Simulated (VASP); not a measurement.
# A VASP study of Al2CoO4 (r2SCAN): structure first, properties next, part 2 of 6

Aim: relax Al2CoO4, then compute properties on the relaxed cell. The start is a computed cell from the Materials Project.

VASP 6.6.1; r2SCAN, spin-polarised from a ferromagnetic start; plane waves and PAW (Al, Co, O).

Still holding for the runs below: The magnetic state follows from one typed start and may not be the lowest. Experiment finds antiferromagnetic order in this phase (below 6.5 K, arxiv:1607.05309), so this ferromagnetic run describes another state.

So far. Step 2 (Relaxing cell and atoms (r2SCAN)): Little changed from the start: no atom moved by 0.005 Å and no cell edge by 0.1 %. The relaxed cell has a = 8.088 Å (conventional setting).

## (2) Relaxing cell and atoms (r2SCAN) (continued)

Spin moment in the PAW sphere by atom:

| atom | spin moment in the PAW sphere (μB) |
| --- | --- |
| Al1 | 0.00 |
| Al2 | 0.00 |
| Al3 | 0.00 |
| Al4 | 0.00 |
| Co5 | 2.65 |
| Co6 | 2.65 |
| O7 | 0.06 |
| O8 | 0.06 |
| O9 | 0.06 |
| O10 | 0.06 |
| O11 | 0.06 |
| O12 | 0.06 |
| O13 | 0.06 |
| O14 | 0.06 |

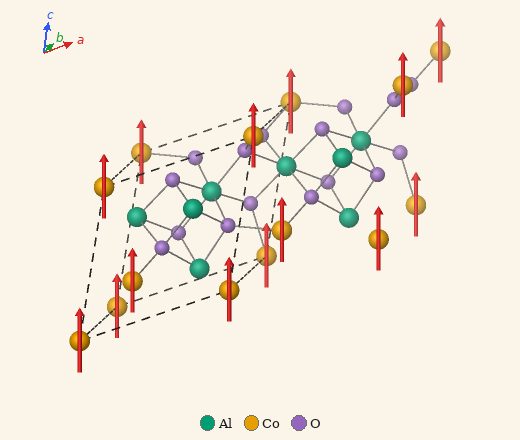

Spin moment in the PAW sphere as arrows, the longest 2.65 μB. Up and down stand for the sign. Arrows give size and sign along the axis of quantisation, drawn up and down the page. Bonds to atoms that aren't drawn are left out. 2×1×1 cells are drawn. Some periodic images of atoms are drawn too.

It ends with a largest force of 0.008 eV/Å and a pressure of 0.06 GPa.

## (3) Single point with fields (r2SCAN)

The relaxed cell gets a fresh self-consistent run, on a basis set for its own volume, to fix the density and to check the remaining stress.

INCAR reads:

```
SYSTEM = Al2CoO4
PREC = Accurate
ENCUT = 520
EDIFF = 1E-06
NELM = 100
ISMEAR = 0
SIGMA = 0.05
LREAL = .FALSE.
ALGO = Normal
METAGGA = R2SCAN
LASPH = .TRUE.
NBANDS = 63
ISPIN = 2
MAGMOM = 0 0 0 0 2 2 0 0 0 0 0 0 0 0
LMAXMIX = 4
LORBIT = 11
LWAVE = .FALSE.
LCHARG = .TRUE.
ISIF = 2
LELF = .TRUE.
LVHAR = .TRUE.
```

POSCAR reads:

```
Al2CoO4
1.0
    0.0000000000      4.0440252571      4.0440252571
    4.0440252571      0.0000000000      4.0440252571
    4.0440252571      4.0440252571      0.0000000000
Al Co O
4 2 8
Direct
    0.6250000000      0.1250000000      0.6250000000
    0.1250000000      0.6250000000      0.6250000000
    0.6250000000      0.6250000000      0.1250000000
    0.6250000000      0.6250000000      0.6250000000
    0.0000000000      0.0000000000      0.0000000000
    0.2500000000      0.2500000000      0.2500000000
    0.3894339991      0.8316980128      0.3894339991
    0.8605660009      0.8605660009      0.8605660009
    0.3894339991      0.3894339991      0.8316980128
    0.8316980128      0.3894339991      0.3894339991
    0.4183019872      0.8605660009      0.8605660009
    0.8605660009      0.8605660009      0.4183019872
    0.3894339991      0.3894339991      0.3894339991
    0.8605660009      0.4183019872      0.8605660009
```

KPOINTS reads:

```
Automatic mesh
0
Gamma
5 5 5
0 0 0
```

PAW data sets: Al, Co and O (PBE family, release 64).

Launch:

```sh
> mpirun -np 8 vasp_std
```

The log of the run:

```text
[banner, memory and clock lines left out]
running    8 mpi-ranks, on    1 nodes
 distrk:  each k-point on    8 cores,    1 groups
 distr:  one band on    1 cores,    8 groups

 POSCAR found type information on POSCAR AlCoO
 POSCAR found :  3 types and      14 ions
 [... a notice as in an earlier step ...]

 [... a notice as in an earlier step ...]

 LDA part: xc-table for (None), standard interpolation
|                                                                             |
|           W    W    AA    RRRRR   N    N  II  N    N   GGGG   !!!           |
|           W    W   A  A   R    R  NN   N  II  NN   N  G    G  !!!           |
|           W    W  A    A  R    R  N N  N  II  N N  N  G       !!!           |
|           W WW W  AAAAAA  RRRRR   N  N N  II  N  N N  G  GGG   !            |
|           WW  WW  A    A  R   R   N   NN  II  N   NN  G    G                |
|           W    W  A    A  R    R  N    N  II  N    N   GGGG   !!!           |
|                                                                             |
|     The number of bands has been changed from the values supplied in        |
|     The orbitals not found in the WAVECAR file will be initialized with     |
|     random numbers, which is usually adequate. For correlated               |
|     calculations, however, you should redo the groundstate calculation.     |
|     I found NBANDS = 63. Now, NBANDS = 64.                                  |
|                                                                             |

 POSCAR, INCAR and KPOINTS ok, starting setup
 FFT: planning ... GRIDC
 FFT: planning ... GRID_SOFT
 FFT: planning ... GRID
 WAVECAR not read
 entering main loop
       N       E                     dE             d eps       ncg     rms          rms(c)
DAV:   1     0.724519489519E+03    0.72452E+03   -0.34926E+04  2560   0.130E+03
DAV:   2    -0.741163974354E+02   -0.79864E+03   -0.71907E+03  2680   0.363E+02
DAV:   3    -0.171955447572E+03   -0.97839E+02   -0.93239E+02  2944   0.139E+02
DAV:   4    -0.175244648909E+03   -0.32892E+01   -0.32470E+01  3184   0.271E+01
DAV:   5    -0.175343717914E+03   -0.99069E-01   -0.98988E-01  3656   0.456E+00    0.347E+01
DAV:   6    -0.146006211338E+03    0.29338E+02   -0.13937E+02  3704   0.838E+01    0.613E+01
DAV:   7    -0.137148023923E+03    0.88582E+01   -0.41154E+01  3304   0.108E+02    0.140E+01
DAV:   8    -0.139026532505E+03   -0.18785E+01   -0.77477E+00  3552   0.171E+01    0.758E+00
DAV:   9    -0.139718822397E+03   -0.69229E+00   -0.99286E-01  3728   0.808E+00    0.295E+00
DAV:  10    -0.139734803037E+03   -0.15981E-01   -0.25891E-01  3568   0.504E+00    0.214E+00
DAV:  11    -0.139757148820E+03   -0.22346E-01   -0.48834E-02  3032   0.173E+00    0.981E-01
DAV:  12    -0.139757024799E+03    0.12402E-03   -0.57787E-03  3376   0.579E-01    0.425E-01
DAV:  13    -0.139755793103E+03    0.12317E-02   -0.22520E-03  3792   0.840E-01    0.136E-01
DAV:  14    -0.139755887898E+03   -0.94795E-04   -0.16166E-03  3912   0.379E-01    0.345E-02
DAV:  15    -0.139755903333E+03   -0.15435E-04   -0.22823E-04  2864   0.774E-02    0.206E-02
DAV:  16    -0.139755898766E+03    0.45675E-05   -0.22135E-05  3360   0.307E-02    0.115E-02
DAV:  17    -0.139755895746E+03    0.30195E-05   -0.33309E-06  2800   0.116E-02    0.490E-03
DAV:  18    -0.139755897177E+03   -0.14306E-05   -0.64765E-07  1824   0.133E-02    0.121E-03
DAV:  19    -0.139755897354E+03   -0.17704E-06   -0.29805E-07  1576   0.284E-03
   1 F= -.13975590E+03 E0= -.13975590E+03  d E =-.129510E-13  mag=     6.0000
```

The job ended after 2.5 min (8 MPI ranks of AMD EPYC 9R45, shared host; peak memory 1.4 GiB; 16 min of CPU time).

OUTCAR, selected parts (step 3):

```text
  LATTYP: Found a face centered cubic cell.
 ALAT       =     8.0880505142

 Found     10 irreducible k-points:

   k-points           NKPTS =     10   k-points in BZ     NKDIM =     10   number of bands    NBANDS=     64

   dimension x,y,z NGX =    48 NGY =   48 NGZ =   48
   dimension x,y,z NGXF=    96 NGYF=   96 NGZF=   96

   ENCUT  =  520.0 eV  38.22 Ry    6.18 a.u.  10.63 10.63 10.63*2*pi/ulx,y,z

   NELECT =      78.0000    total number of electrons

 E-fermi :   7.2512

 spin component 1
 k-point     1 :       0.0000    0.0000    0.0000
  band No.  band energies     occupation
    ...
     38       5.6473      1.00000
     39       5.6473      1.00000
     40       6.1057      1.00000
     41       6.1057      1.00000
     42       6.1057      1.00000
     43      10.1894      0.00000
     44      14.1806      0.00000
     45      14.1807      0.00000
     46      14.1807      0.00000
     47      14.4937      0.00000
    ...

 k-point     2 :       0.2000    0.0000    0.0000
  band No.  band energies     occupation
    ...
     38       5.6154      1.00000
     39       5.6588      1.00000
     40       5.6588      1.00000
     41       6.0452      1.00000
     42       6.0452      1.00000
     43      10.8058      0.00000
     44      13.7913      0.00000
     45      14.4325      0.00000
     46      14.4326      0.00000
     47      14.6030      0.00000
    ...

 k-point     3 :       0.4000    0.0000    0.0000
  band No.  band energies     occupation
    ...
     38       5.5213      1.00000
     39       5.6862      1.00000
     40       5.6862      1.00000
     41       5.8917      1.00000
     42       5.8918      1.00000
     43      12.0052      0.00000
     44      13.1441      0.00000
     45      14.7208      0.00000
     46      15.0197      0.00000
     47      15.0198      0.00000
    ...

 k-point     4 :       0.2000    0.2000    0.0000
  band No.  band energies     occupation
    ...
     38       5.6718      1.00000
     39       5.6719      1.00000
     40       5.7166      1.00000
     41       5.9004      1.00000
     42       5.9004      1.00000
     43      11.0002      0.00000
     44      14.0531      0.00000
     45      14.3817      0.00000
     46      14.3817      0.00000
     47      14.6165      0.00000
    ...

  Total        0.0552823      0.0552823      0.0552823      0.0000000      0.0000000     -0.0000000
  in kB        0.6696155      0.6696155      0.6696155      0.0000000      0.0000000     -0.0000000
  external PRESSURE =       0.6696155 kB  Pullay stress =       0.0000000 kB

 POSITION                                       TOTAL-FORCE (eV/Angst)
 -----------------------------------------------------------------------------------
      3.03302      5.05503      3.03302         0.000000      0.000000      0.000000
      5.05503      3.03302      3.03302         0.000000      0.000000      0.000000
      3.03302      3.03302      5.05503         0.000000      0.000000      0.000000
      5.05503      5.05503      5.05503         0.000000      0.000000      0.000000
      0.00000      0.00000      0.00000         0.000000      0.000000      0.000000
      2.02201      2.02201      2.02201         0.000000      0.000000      0.000000
      4.93829      3.14976      4.93829        -0.003344      0.003344     -0.003344
      6.96030      6.96030      6.96030        -0.003344     -0.003344     -0.003344
      4.93829      4.93829      3.14976        -0.003344     -0.003344      0.003344
      3.14976      4.93829      4.93829         0.003344     -0.003344     -0.003344
      6.96030      5.17177      5.17177        -0.003344      0.003344      0.003344
      5.17177      5.17177      6.96030         0.003344      0.003344     -0.003344
      3.14976      3.14976      3.14976         0.003344      0.003344      0.003344
      5.17177      6.96030      5.17177         0.003344     -0.003344      0.003344
 -----------------------------------------------------------------------------------
    total drift:                               -0.000000     -0.000000      0.000000

  FREE ENERGIE OF THE ION-ELECTRON SYSTEM (eV)
  ---------------------------------------------------
  free  energy   TOTEN  =      -139.7558973540 eV

  energy  without entropy=     -139.7558973540  energy(sigma->0) =     -139.75589735

 total charge
# of ion       s       p       d       tot
------------------------------------------
    1        0.304   0.400   0.000   0.705
    2        0.304   0.400   0.000   0.705
    3        0.304   0.400   0.000   0.705
    4        0.304   0.400   0.000   0.705
    5        0.351   0.454   7.125   7.930
    6        0.351   0.454   7.125   7.930
    7        1.553   3.630   0.000   5.183
    8        1.553   3.630   0.000   5.183
    9        1.553   3.630   0.000   5.183
   10        1.553   3.630   0.000   5.183
   11        1.553   3.630   0.000   5.183
   12        1.553   3.630   0.000   5.183
   13        1.553   3.630   0.000   5.183
   14        1.553   3.630   0.000   5.183
--------------------------------------------------
tot         14.340  31.553  14.249  60.142

 magnetization (x)
# of ion       s       p       d       tot
------------------------------------------
    1        0.001   0.002   0.000   0.003
    2        0.001   0.002   0.000   0.003
    3        0.001   0.002   0.000   0.003
    4        0.001   0.002   0.000   0.003
    5        0.022   0.062   2.563   2.647
    6        0.022   0.062   2.563   2.647
    7        0.005   0.052   0.000   0.056
    8        0.005   0.052   0.000   0.056
    9        0.005   0.052   0.000   0.056
   10        0.005   0.052   0.000   0.056
   11        0.005   0.052   0.000   0.056
   12        0.005   0.052   0.000   0.056
   13        0.005   0.052   0.000   0.056
   14        0.005   0.052   0.000   0.056
--------------------------------------------------
tot          0.085   0.547   5.126   5.758

[... 4 parts as in an earlier step ...]

[... 10 further parts left out ...]
```

With spin, VASP writes an ELF for each channel.

This step gave:

| Property | Result |
| --- | --- |
| SCF cycles | 19 |
| bands | 64 |
| free energy (TOTEN) | -139.7559 eV |
| Fermi energy | 7.251 eV |
| pressure | 0.06696 GPa |
| gap on the k-mesh | 2.103 eV |

Valence electrons inside each PAW sphere by angular momentum. Sphere charges, by row:

| atom | s (e) | p (e) | d (e) | tot (e) |
| --- | --- | --- | --- | --- |
| Al1 | 0.304 | 0.4 | 0 | 0.705 |
| Al2 | 0.304 | 0.4 | 0 | 0.705 |
| Al3 | 0.304 | 0.4 | 0 | 0.705 |
| Al4 | 0.304 | 0.4 | 0 | 0.705 |
| Co5 | 0.351 | 0.454 | 7.125 | 7.93 |
| Co6 | 0.351 | 0.454 | 7.125 | 7.93 |
| O7 | 1.553 | 3.63 | 0 | 5.183 |
| O8 | 1.553 | 3.63 | 0 | 5.183 |
| O9 | 1.553 | 3.63 | 0 | 5.183 |
| O10 | 1.553 | 3.63 | 0 | 5.183 |
| O11 | 1.553 | 3.63 | 0 | 5.183 |
| O12 | 1.553 | 3.63 | 0 | 5.183 |
| O13 | 1.553 | 3.63 | 0 | 5.183 |
| O14 | 1.553 | 3.63 | 0 | 5.183 |

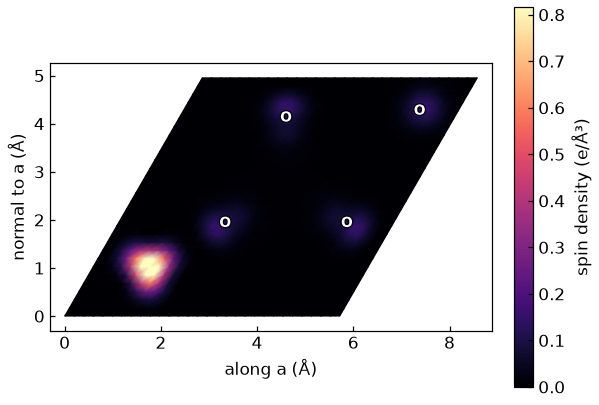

Spin density in the ac plane at fractional y = 0.389, with atoms of O within 0.2 Å of it.

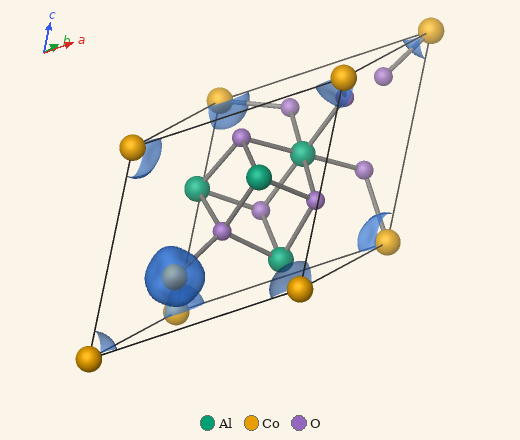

Surface of spin density = 0.45 e/Å³, which holds about 70 % of the integral of its size. Bonds to atoms that aren't drawn are left out.

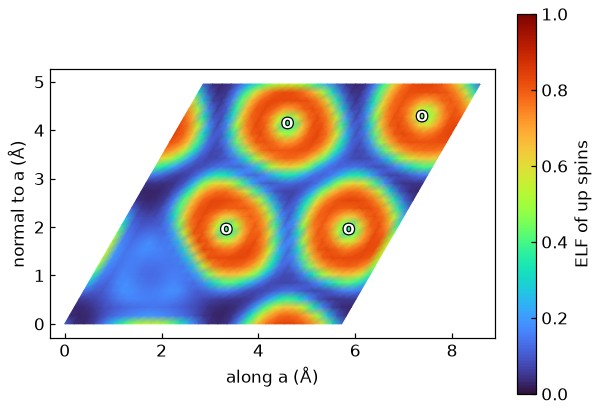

ELF of up spins in the ac plane at fractional y = 0.389, with atoms of O within 0.2 Å of it. It is the smooth field of the valence electrons, not physical close to the nuclei.

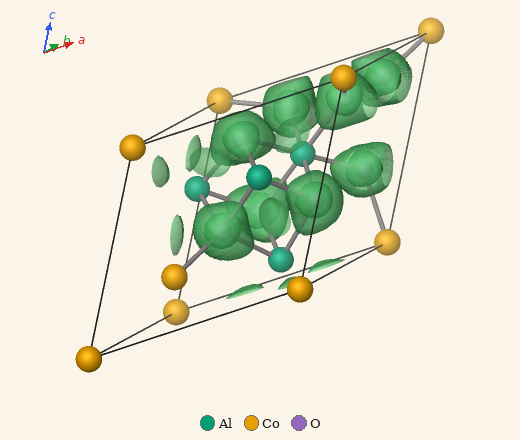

Surface of ELF of up spins = 0.79. Bonds to atoms that aren't drawn are left out.

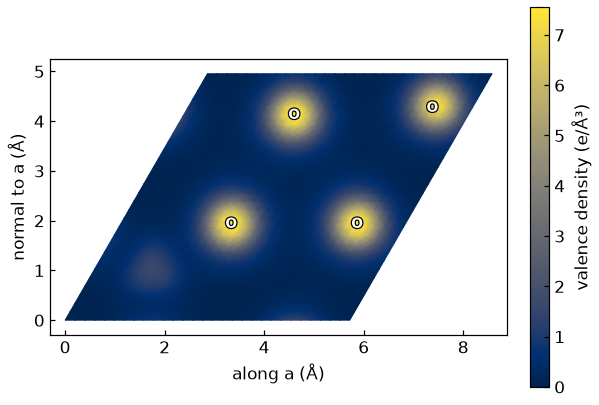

Valence density in the ac plane at fractional y = 0.389, with atoms of O within 0.2 Å of it. It is the smooth field of the valence electrons, not physical close to the nuclei.

In this run the pressure is 0.07 GPa, small enough to go on.

(Part 2 of 6 ends here.)

[Lines on the potential files, build, host, timing and source positions are cut from VASP's logs without a mark.]

[Logs are printed without paths, hosts, clocks, repeated set-up lines and the standing remarks that a program may print on its own settings, such as how far it seeks lower states.]

[Hosts, paths, dates, database ids (printed as entryN), source tags and the programs' standing remarks are cut or masked in the printed files.]

[A measured line is paired with the nearest computed mode of its activity, which favours agreement.]

[In band tables of VASP the shares of atoms and orbitals are scaled to a sum of 1 inside the atoms' spheres.]
